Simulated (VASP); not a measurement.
# Band-edge properties of PbSe, part 2 of 6

Aim: the gap of PbSe, the masses at its band edges and their response to strain. The start is a cell from a database of measured crystal structures.

VASP 6.6.1, plane waves and PAW; the level of theory is named at each step.

So far, least gap on mesh and path (eV): step 3 (bands on a dense mesh) 0.291.

## (4) Effective masses

Level of this step: PBE; plane waves and PAW (Pb_d, Se) (VASP).

Masses follow from the curvature at each edge; two step lengths test the parabola and the numerical noise.

INCAR reads:

```
SYSTEM = PbSe
PREC = Accurate
ENCUT = 400
EDIFF = 1E-08
NELM = 100
ISMEAR = 0
SIGMA = 0.02
LREAL = .FALSE.
ALGO = Normal
GGA = PE
NBANDS = 16
LORBIT = 11
LWAVE = .FALSE.
LCHARG = .FALSE.
KPAR = 4
```

POSCAR reads:

```
PbSe
1.0
    0.0000000000      3.0606500000      3.0606500000
    3.0606500000      0.0000000000      3.0606500000
    3.0606500000      3.0606500000      0.0000000000
Pb Se
1 1
Direct
    0.0000000000      0.0000000000      0.0000000000
    0.5000000000      0.5000000000      0.5000000000
```

KPOINTS reads:

```
Automatic mesh
0
Gamma
8 8 8
0 0 0
```

KPOINTS_OPT reads:

```
points round the band edges
26
Reciprocal
  0.5000000000   0.0000000000   0.0000000000 1
  0.5000000000   0.0000000000   0.0000000000 1
  0.5000000000  -0.0038969406  -0.0038969406 1
  0.5000000000   0.0038969406   0.0038969406 1
  0.4961030594   0.0000000000  -0.0038969406 1
  0.5038969406   0.0000000000   0.0038969406 1
  0.4961030594  -0.0038969406   0.0000000000 1
  0.5038969406   0.0038969406   0.0000000000 1
  0.5000000000  -0.0146135273  -0.0146135273 1
  0.5000000000   0.0146135273   0.0146135273 1
  0.4853864727   0.0000000000  -0.0146135273 1
  0.5146135273   0.0000000000   0.0146135273 1
  0.4853864727  -0.0146135273   0.0000000000 1
  0.5146135273   0.0146135273   0.0000000000 1
  0.5000000000  -0.0038969406  -0.0038969406 1
  0.5000000000   0.0038969406   0.0038969406 1
  0.4961030594   0.0000000000  -0.0038969406 1
  0.5038969406   0.0000000000   0.0038969406 1
  0.4961030594  -0.0038969406   0.0000000000 1
  0.5038969406   0.0038969406   0.0000000000 1
  0.5000000000  -0.0146135273  -0.0146135273 1
  0.5000000000   0.0146135273   0.0146135273 1
  0.4853864727   0.0000000000  -0.0146135273 1
  0.5146135273   0.0000000000   0.0146135273 1
  0.4853864727  -0.0146135273   0.0000000000 1
  0.5146135273   0.0146135273   0.0000000000 1
```

The projector-augmented-wave data sets are Pb_d and Se (PBE family, release 64).

Run with:

```
$ mpirun -np 4 vasp_std
```

The program printed:

```text
[... set-up lines as in an earlier step ...]
 entering main loop
       N       E                     dE             d eps       ncg     rms          rms(c)
[... 11 cycles as in an earlier step ...]
DAV:  12    -0.817825198470E+01   -0.41705E-07   -0.28284E-06  1176   0.123E-02    0.174E-03
DAV:  13    -0.817825206507E+01   -0.80367E-07   -0.12113E-07  1224   0.339E-03    0.611E-04
DAV:  14    -0.817825209049E+01   -0.25416E-07   -0.83216E-08  1080   0.193E-03    0.205E-04
DAV:  15    -0.817825209491E+01   -0.44204E-08   -0.18937E-09   976   0.298E-04
   1 F= -.81782521E+01 E0= -.81782521E+01  d E =-.674104E-11
 Start KPOINTS_OPT (optional k-point list driver)
k-point batch [1-26\26]
       N       E                     dE             ncg
DAV:   1     0.911293210110E+03   -0.12283E+05      832
DAV:   2    -0.271661531173E+04   -0.36279E+04      984
DAV:   3    -0.295742994511E+04   -0.24081E+03     1072
DAV:   4    -0.296235539333E+04   -0.49254E+01     1080
DAV:   5    -0.296253586465E+04   -0.18047E+00     1144
DAV:   6    -0.296254578473E+04   -0.99201E-02     1272
DAV:   7    -0.296254587945E+04   -0.94717E-04     1120
DAV:   8    -0.296254588061E+04   -0.11591E-05     1272
DAV:   9    -0.296254588062E+04   -0.90367E-08      936
```

Run time: 17 s. Hardware: 4 MPI ranks of AMD EPYC 7R43, shared host; peak memory 0.56 GiB; 63 s of CPU time.

From OUTCAR (step 4):

```text
The static configuration has the point symmetry O_h .

 Found     29 irreducible k-points:

   NELECT =      20.0000    total number of electrons

 E-fermi :   5.1510

 k-point     1 :       0.0000    0.0000    0.0000
  band No.  band energies     occupation
    ...
      6      -8.5249      2.00000
      7      -1.2349      2.00000
      8       3.1907      2.00000
      9       3.1907      2.00000
     10       3.1907      2.00000
     11       9.7808      0.00000
     12       9.7808      0.00000
     13       9.7808      0.00000
     14      11.5849      0.00000
     15      11.5849      0.00000
    ...

 k-point     2 :       0.1250    0.0000    0.0000
  band No.  band energies     occupation
    ...
      6      -8.4065      2.00000
      7      -1.6296      2.00000
      8       3.2318      2.00000
      9       3.2318      2.00000
     10       3.4674      2.00000
     11       8.7178      0.00000
     12       9.1046      0.00000
     13       9.1046      0.00000
     14      11.4066      0.00000
     15      11.9279      0.00000
    ...

  Total        0.8557719      0.8557719      0.8557719      0.0000000      0.0000000      0.0000000
  in kB       23.9109913     23.9109913     23.9109913      0.0000000      0.0000000      0.0000000
  external PRESSURE =      23.9109913 kB  Pullay stress =       0.0000000 kB

 POSITION                                       TOTAL-FORCE (eV/Angst)
 -----------------------------------------------------------------------------------
      0.00000      0.00000      0.00000        -0.000000     -0.000000     -0.000000
      3.06065      3.06065      3.06065         0.000000      0.000000      0.000000
 -----------------------------------------------------------------------------------
    total drift:                               -0.000000      0.000000      0.000000

  FREE ENERGIE OF THE ION-ELECTRON SYSTEM (eV)
  ---------------------------------------------------
  free  energy   TOTEN  =        -8.1782520949 eV

  energy  without entropy=       -8.1782520949  energy(sigma->0) =       -8.17825209

[... 9 parts as in an earlier step ...]

[... 5 further parts left out ...]
```

This step gave:

```yaml
scf_cycles: 15
bands: 16
irreducible_k_points: 29
free_energy_toten: -8.178 eV
fermi_energy: 5.151 eV
pressure: 2.391 GPa
```

Central differences; holes have negative curvature. Effective masses along the Cartesian axes:

```tsv
edge	band from the gap	direction	step (Å⁻¹)	mass (electron masses)
VBM	-1	x	0.008	-0.105
VBM	-1	y	0.008	-0.105
VBM	-1	z	0.008	-0.105
VBM	-1	x	0.03	-0.1149
VBM	-1	y	0.03	-0.1149
VBM	-1	z	0.03	-0.1149
CBM	1	x	0.008	0.1152
CBM	1	y	0.008	0.1152
CBM	1	z	0.008	0.1152
CBM	1	x	0.03	0.1264
CBM	1	y	0.03	0.1264
CBM	1	z	0.03	0.1264
```

At 2.4 GPa the cell is away from the equilibrium volume of this level: left free, it would expand.

## (5) Bands with spin-orbit coupling

This step: PBE, spin-orbit coupling; plane waves and PAW (Pb_d, Se) (VASP 6.6.1).

Spin-orbit coupling can split and shift the band edges, more so for heavy elements, so the bands are solved again with spinors.

INCAR reads:

```
SYSTEM = PbSe
PREC = Accurate
ENCUT = 400
EDIFF = 1E-06
NELM = 100
ISMEAR = 0
SIGMA = 0.02
LREAL = .FALSE.
ALGO = Normal
GGA = PE
LNONCOLLINEAR = .TRUE.
MAGMOM = 0 0 0 0 0 0
NBANDS = 32
GGA_COMPAT = .FALSE.
LASPH = .TRUE.
LSORBIT = .TRUE.
LORBIT = 11
LWAVE = .FALSE.
LCHARG = .FALSE.
KPAR = 4
ISIF = 2
```

POSCAR is that of step 4.

KPOINTS is that of step 4.

KPOINTS_OPT reads:

```
Line mode
16
Line-mode
Reciprocal
  0.00000000   0.00000000   0.00000000 GAMMA
  0.50000000   0.00000000   0.50000000 X

  0.50000000   0.00000000   0.50000000 X
  0.50000000   0.25000000   0.75000000 W

  0.50000000   0.25000000   0.75000000 W
  0.37500000   0.37500000   0.75000000 K

  0.37500000   0.37500000   0.75000000 K
  0.00000000   0.00000000   0.00000000 GAMMA

  0.00000000   0.00000000   0.00000000 GAMMA
  0.50000000   0.50000000   0.50000000 L

  0.50000000   0.50000000   0.50000000 L
  0.62500000   0.25000000   0.62500000 U

  0.62500000   0.25000000   0.62500000 U
  0.50000000   0.25000000   0.75000000 W

  0.50000000   0.25000000   0.75000000 W
  0.50000000   0.50000000   0.50000000 L

  0.50000000   0.50000000   0.50000000 L
  0.37500000   0.37500000   0.75000000 K

  0.62500000   0.25000000   0.62500000 U
  0.50000000   0.00000000   0.50000000 X
```

Run with:

```
$ mpirun -np 4 vasp_ncl
```

The program printed:

```text
[... set-up lines as in an earlier step ...]
 entering main loop
       N       E                     dE             d eps       ncg     rms          rms(c)
DAV:   1     0.190278002750E+03    0.19028E+03   -0.78277E+03  1856   0.107E+03
DAV:   2     0.102528703891E+02   -0.18003E+03   -0.17203E+03  1960   0.331E+02
DAV:   3    -0.810989331529E+01   -0.18363E+02   -0.18019E+02  2440   0.126E+02
DAV:   4    -0.881170506933E+01   -0.70181E+00   -0.70098E+00  2144   0.272E+01
DAV:   5    -0.884256408148E+01   -0.30859E-01   -0.30857E-01  2864   0.549E+00    0.269E+00
DAV:   6    -0.859749916035E+01    0.24506E+00   -0.52043E-01  2616   0.609E+00    0.151E+00
DAV:   7    -0.859909111209E+01   -0.15920E-02   -0.11828E-01  2312   0.175E+00    0.916E-01
DAV:   8    -0.860182281107E+01   -0.27317E-02   -0.87568E-03  2280   0.112E+00    0.427E-01
DAV:   9    -0.860219677762E+01   -0.37397E-03   -0.81859E-04  2256   0.257E-01    0.158E-01
DAV:  10    -0.860201707818E+01    0.17970E-03   -0.98619E-04  2616   0.355E-01    0.374E-02
DAV:  11    -0.860207245563E+01   -0.55377E-04   -0.16293E-04  2168   0.880E-02    0.124E-02
DAV:  12    -0.860207817774E+01   -0.57221E-05   -0.19139E-05  2576   0.487E-02    0.645E-03
DAV:  13    -0.860207807185E+01    0.10589E-06   -0.48298E-07  1608   0.674E-03
   1 F= -.86020781E+01 E0= -.86020778E+01  d E =-.561669E-06  mag=     0.0000    -0.0000    -0.0000
 Start KPOINTS_OPT (optional k-point list driver)
k-point batch [1-29\160]
       N       E                     dE             ncg
DAV:   1     0.216974179756E+04   -0.92017E+04     1856
DAV:   2    -0.308589811057E+04   -0.52556E+04     1936
DAV:   3    -0.359838827435E+04   -0.51249E+03     2480
DAV:   4    -0.361583742910E+04   -0.17449E+02     2256
DAV:   5    -0.361661280252E+04   -0.77537E+00     2968
DAV:   6    -0.361661963359E+04   -0.68311E-02     2312
DAV:   7    -0.361661987109E+04   -0.23751E-03     2944
DAV:   8    -0.361661987354E+04   -0.24454E-05     2072
DAV:   9    -0.361661987369E+04   -0.15136E-06     1592
[...]
k-point batch [146-160\160]
       N       E                     dE             ncg
DAV:   1     0.832136068191E+04   -0.73881E+04      960
DAV:   2     0.564750577115E+04   -0.26739E+04      960
DAV:   3     0.539353842540E+04   -0.25397E+03     1288
DAV:   4     0.538477499778E+04   -0.87634E+01     1152
DAV:   5     0.538438009691E+04   -0.39490E+00     1504
DAV:   6     0.538437477078E+04   -0.53261E-02     1200
DAV:   7     0.538437463599E+04   -0.13479E-03     1488
DAV:   8     0.538437463449E+04   -0.15005E-05     1056
DAV:   9     0.538437463442E+04   -0.71118E-07      816
```

Elapsed: 2.3 min, on 4 MPI ranks; peak memory 1.1 GiB.

OUTCAR, selected parts (step 5):

```text
   k-points           NKPTS =     29   k-points in BZ     NKDIM =     29   number of bands    NBANDS=     32

   NELECT =      20.0000    total number of electrons

 E-fermi :   5.0104

 k-point     1 :       0.0000    0.0000    0.0000
  band No.  band energies     occupation
    ...
     16       2.7015      1.00000
     17       3.3311      1.00000
     18       3.3311      1.00000
     19       3.3311      1.00000
     20       3.3311      1.00000
     21       8.2867      0.00000
     22       8.2867      0.00000
     23      10.4626      0.00000
     24      10.4626      0.00000
     25      10.4626      0.00000
    ...

  Total        0.7324250      0.7324250      0.7324250      0.0000000      0.0000000     -0.0000000
  in kB       20.4645743     20.4645743     20.4645743      0.0000000      0.0000000     -0.0000000
  external PRESSURE =      20.4645743 kB  Pullay stress =       0.0000000 kB

 POSITION                                       TOTAL-FORCE (eV/Angst)
 -----------------------------------------------------------------------------------
      0.00000      0.00000      0.00000         0.000000      0.000000      0.000000
      3.06065      3.06065      3.06065        -0.000000     -0.000000     -0.000000
 -----------------------------------------------------------------------------------
    total drift:                               -0.000000      0.000000      0.000000

  FREE ENERGIE OF THE ION-ELECTRON SYSTEM (eV)
  ---------------------------------------------------
  free  energy   TOTEN  =        -8.6020780718 eV

  energy  without entropy=       -8.6020775102  energy(sigma->0) =       -8.60207779

 Spin-Orbit-Coupling matrix elements
 Ion:    1  E_soc:     -0.8481867
 Ion:    2  E_soc:     -0.0487491

 magnetization (x)
# of ion       s       p       d       tot
------------------------------------------
    1       -0.000   0.000   0.000  -0.000
    2        0.000   0.000   0.000   0.000
--------------------------------------------------
tot         -0.000   0.000   0.000  -0.000

 magnetization (y)
# of ion       s       p       d       tot
------------------------------------------
    1       -0.000   0.000   0.000  -0.000
    2        0.000   0.000   0.000   0.000
--------------------------------------------------
tot         -0.000   0.000   0.000  -0.000

 magnetization (z)
# of ion       s       p       d       tot
------------------------------------------
    1        0.000   0.000  -0.000   0.000
    2        0.000   0.000   0.000   0.000
--------------------------------------------------
tot          0.000   0.000  -0.000   0.000

[... 7 parts as in an earlier step ...]

[... 9 further parts left out ...]
```

LASPH is switched on together with spin-orbit coupling, so the change from the scalar run holds both. VASP adds spin-orbit coupling inside the spheres on scalar-relativistic partial waves, which describe the 6p1/2 states imperfectly, so such gaps can be off by a tenth of an eV or more.

Numbers from this step:

- SCF cycles: 13
- bands: 32
- free energy (TOTEN): -8.602 eV
- Fermi energy: 5.010 eV
- pressure: 2.046 GPa
- least gap on mesh and path: 0.09580 eV
- least direct gap on mesh and path: 0.09590 eV
- valence top at k: 0.5, 0.5, 0.5

The spin moment in the PAW sphere vanishes on all atoms.

On-site spin-orbit energy by atom:

```tsv
atom	on-site spin-orbit energy (eV)
Pb1	-0.848
Se2	-0.049
```

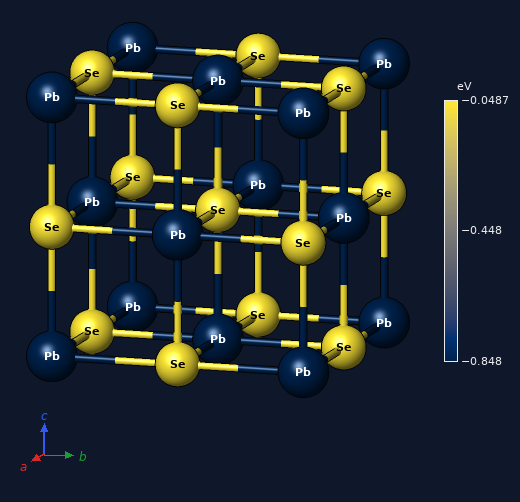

Atoms coloured by on-site spin-orbit energy. Some periodic images of atoms are drawn too.

Electronic bands along the path, in eV, zero at the valence-band top; v1 is the highest filled band, c1 the lowest empty one:

```tsv
point	v4	v3	v2	v1	c1	c2	c3	c4
Γ	-1.63	-1.63	-1.63	-1.63	3.32	3.32	5.50	5.50
X	-3.42	-3.42	-2.96	-2.96	3.81	3.81	4.78	4.78
W	-4.09	-4.09	-0.73	-0.73	1.82	1.82	4.96	4.96
K	-2.78	-2.78	-2.25	-2.25	3.15	3.15	4.21	4.21
Γ	-1.63	-1.63	-1.63	-1.63	3.32	3.32	5.50	5.50
L	-1.31	-1.31	0.00	0.00	0.10	0.10	1.50	1.50
U	-2.78	-2.78	-2.25	-2.25	3.15	3.15	4.21	4.21
W	-4.09	-4.09	-0.73	-0.73	1.82	1.82	4.96	4.96
L	-1.31	-1.31	0.00	0.00	0.10	0.10	1.50	1.50
K	-2.78	-2.78	-2.25	-2.25	3.15	3.15	4.21	4.21
jump to U	-2.78	-2.78	-2.25	-2.25	3.15	3.15	4.21	4.21
X	-3.42	-3.42	-2.96	-2.96	3.81	3.81	4.78	4.78
```

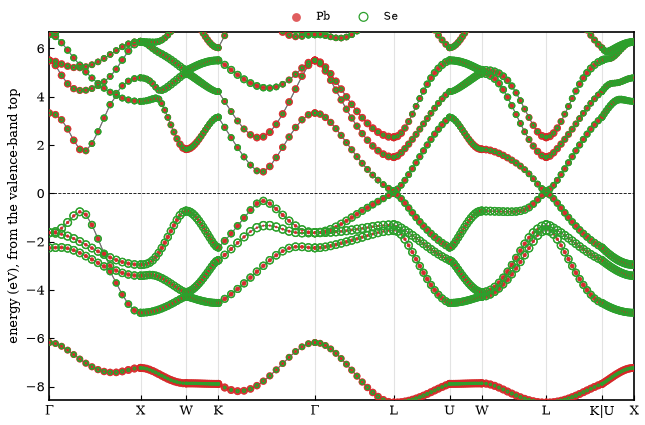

Electronic bands along the path; dots are coloured as in the legend, and their area grows with the weight.

## (6) Effective masses with spin-orbit coupling

The masses are taken again with the coupling, at the edges of the step before.

Changes to INCAR since step 5:

```diff
@@ -3,3 +3,3 @@
 ENCUT = 400
-EDIFF = 1E-06
+EDIFF = 1E-08
 NELM = 100
@@ -20,2 +20 @@
 KPAR = 4
-ISIF = 2
```

POSCAR is that of step 5.

KPOINTS is that of step 5.

KPOINTS_OPT reads:

```
points round the band edges
26
Reciprocal
  0.5000000000   0.5000000000   0.5000000000 1
  0.5000000000   0.0000000000   0.0000000000 1
  0.5000000000   0.4961030594   0.4961030594 1
  0.5000000000   0.5038969406   0.5038969406 1
  0.4961030594   0.5000000000   0.4961030594 1
  0.5038969406   0.5000000000   0.5038969406 1
  0.4961030594   0.4961030594   0.5000000000 1
  0.5038969406   0.5038969406   0.5000000000 1
  0.5000000000   0.4853864727   0.4853864727 1
  0.5000000000   0.5146135273   0.5146135273 1
  0.4853864727   0.5000000000   0.4853864727 1
  0.5146135273   0.5000000000   0.5146135273 1
  0.4853864727   0.4853864727   0.5000000000 1
  0.5146135273   0.5146135273   0.5000000000 1
  0.5000000000  -0.0038969406  -0.0038969406 1
  0.5000000000   0.0038969406   0.0038969406 1
  0.4961030594   0.0000000000  -0.0038969406 1
  0.5038969406   0.0000000000   0.0038969406 1
  0.4961030594  -0.0038969406   0.0000000000 1
  0.5038969406   0.0038969406   0.0000000000 1
  0.5000000000  -0.0146135273  -0.0146135273 1
  0.5000000000   0.0146135273   0.0146135273 1
  0.4853864727   0.0000000000  -0.0146135273 1
  0.5146135273   0.0000000000   0.0146135273 1
  0.4853864727  -0.0146135273   0.0000000000 1
  0.5146135273   0.0146135273   0.0000000000 1
```

Run with:

```
$ mpirun -np 4 vasp_ncl
```

The program printed:

```text
[... set-up lines as in an earlier step ...]
 entering main loop
       N       E                     dE             d eps       ncg     rms          rms(c)
[... 12 cycles as in an earlier step ...]
DAV:  13    -0.860207808113E+01    0.96605E-07   -0.57576E-07  2576   0.674E-03    0.284E-03
DAV:  14    -0.860207784309E+01    0.23804E-06   -0.26631E-07  2200   0.292E-03    0.185E-03
DAV:  15    -0.860207788085E+01   -0.37763E-07   -0.23487E-08  2120   0.214E-03    0.672E-04
DAV:  16    -0.860207791802E+01   -0.37170E-07   -0.37505E-09  1704   0.517E-04    0.822E-05
DAV:  17    -0.860207792777E+01   -0.97416E-08   -0.68732E-10  1264   0.214E-04
   1 F= -.86020779E+01 E0= -.86020776E+01  d E =-.556976E-06  mag=    -0.0000     0.0000     0.0000
 Start KPOINTS_OPT (optional k-point list driver)
k-point batch [1-26\26]
       N       E                     dE             ncg
DAV:   1     0.210384708975E+04   -0.10043E+05     1664
DAV:   2    -0.248643823412E+04   -0.45903E+04     1792
DAV:   3    -0.296653331106E+04   -0.48010E+03     1904
DAV:   4    -0.298654143044E+04   -0.20008E+02     2040
DAV:   5    -0.298743511803E+04   -0.89369E+00     2440
DAV:   6    -0.298745430806E+04   -0.19190E-01     2240
DAV:   7    -0.298745491494E+04   -0.60689E-03     2464
DAV:   8    -0.298745491991E+04   -0.49696E-05     2248
DAV:   9    -0.298745492004E+04   -0.12521E-06     2344
DAV:  10    -0.298745492004E+04   -0.29613E-08     1424
```

Elapsed: 61 s, on 4 MPI ranks; peak memory 1.1 GiB; 4 min of CPU time.

Parts of OUTCAR (step 6):

```text
   NELECT =      20.0000    total number of electrons

 E-fermi :   5.0105

 k-point     1 :       0.0000    0.0000    0.0000
  band No.  band energies     occupation
    ...
     16       2.7016      1.00000
     17       3.3313      1.00000
     18       3.3313      1.00000
     19       3.3313      1.00000
     20       3.3313      1.00000
     21       8.2867      0.00000
     22       8.2867      0.00000
     23      10.4626      0.00000
     24      10.4626      0.00000
     25      10.4626      0.00000
    ...

  Total        0.7342504      0.7342504      0.7342504      0.0000000     -0.0000000      0.0000000
  in kB       20.5155800     20.5155800     20.5155800      0.0000000     -0.0000000      0.0000000
  external PRESSURE =      20.5155800 kB  Pullay stress =       0.0000000 kB

 POSITION                                       TOTAL-FORCE (eV/Angst)
 -----------------------------------------------------------------------------------
      0.00000      0.00000      0.00000        -0.000000      0.000000      0.000000
      3.06065      3.06065      3.06065         0.000000     -0.000000     -0.000000
 -----------------------------------------------------------------------------------
    total drift:                               -0.000000      0.000000      0.000000

  FREE ENERGIE OF THE ION-ELECTRON SYSTEM (eV)
  ---------------------------------------------------
  free  energy   TOTEN  =        -8.6020779278 eV

  energy  without entropy=       -8.6020773708  energy(sigma->0) =       -8.60207765

 Spin-Orbit-Coupling matrix elements
 Ion:    1  E_soc:     -0.8482082
 Ion:    2  E_soc:     -0.0487478

 magnetization (x)
# of ion       s       p       d       tot
------------------------------------------
    1        0.000   0.000   0.000   0.000
    2       -0.000   0.000  -0.000  -0.000
--------------------------------------------------
tot          0.000   0.000  -0.000   0.000

 magnetization (y)
# of ion       s       p       d       tot
------------------------------------------
    1       -0.000  -0.000   0.000  -0.000
    2       -0.000   0.000   0.000  -0.000
--------------------------------------------------
tot         -0.000  -0.000   0.000  -0.000

 magnetization (z)
# of ion       s       p       d       tot
------------------------------------------
    1       -0.000   0.000   0.000  -0.000
    2       -0.000  -0.000  -0.000  -0.000
--------------------------------------------------
tot         -0.000   0.000  -0.000  -0.000

[... 8 parts as in an earlier step ...]

[... 9 further parts left out ...]
```

This step gave:

| Quantity | Value |
| --- | --- |
| SCF cycles | 17 |
| Fermi energy | 5.011 eV |
| pressure | 2.052 GPa |

The spin moment in the PAW sphere vanishes on all atoms.

On-site spin-orbit energy by atom:

```tsv
atom	on-site spin-orbit energy (eV)
Pb1	-0.848
Se2	-0.049
```

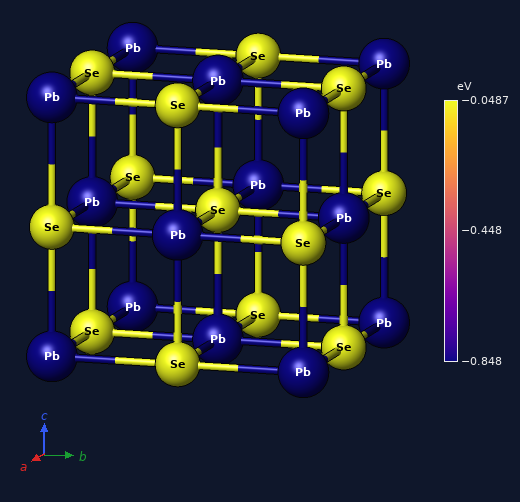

Atoms coloured by on-site spin-orbit energy. Some periodic images of atoms are drawn too.

Central differences; holes have negative curvature. Effective masses along the Cartesian axes:

```tsv
edge	band from the gap	direction	step (Å⁻¹)	mass (electron masses)
VBM	-1	x	0.008	-0.06726
VBM	-2	x	0.008	-0.06726
VBM	-1	y	0.008	-0.06726
VBM	-2	y	0.008	-0.06726
VBM	-1	z	0.008	-0.06726
VBM	-2	z	0.008	-0.06726
VBM	-1	x	0.03	-0.09103
VBM	-2	x	0.03	-0.09103
VBM	-1	y	0.03	-0.09103
VBM	-2	y	0.03	-0.09103
VBM	-1	z	0.03	-0.09103
VBM	-2	z	0.03	-0.09103
CBM	1	x	0.008	0.06436
CBM	2	x	0.008	0.06436
CBM	1	y	0.008	0.06436
CBM	2	y	0.008	0.06436
CBM	1	z	0.008	0.06436
CBM	2	z	0.008	0.06436
CBM	1	x	0.03	0.08577
CBM	2	x	0.03	0.08577
CBM	1	y	0.03	0.08577
CBM	2	y	0.03	0.08577
CBM	1	z	0.03	0.08577
CBM	2	z	0.03	0.08577
```

(Continued in part 3 of 6.)

[Lines on the potential files, build, host, timing and source positions are cut from VASP's logs without a mark.]

[Logs are printed without paths, hosts, clocks, repeated set-up lines and the standing remarks that a program may print on its own settings, such as how far it seeks lower states.]

[Hosts, paths, dates, database ids (printed as entryN), source tags and the programs' standing remarks are cut or masked in the printed files.]

[In band tables of VASP the shares of atoms and orbitals are scaled to a sum of 1 inside the atoms' spheres.]
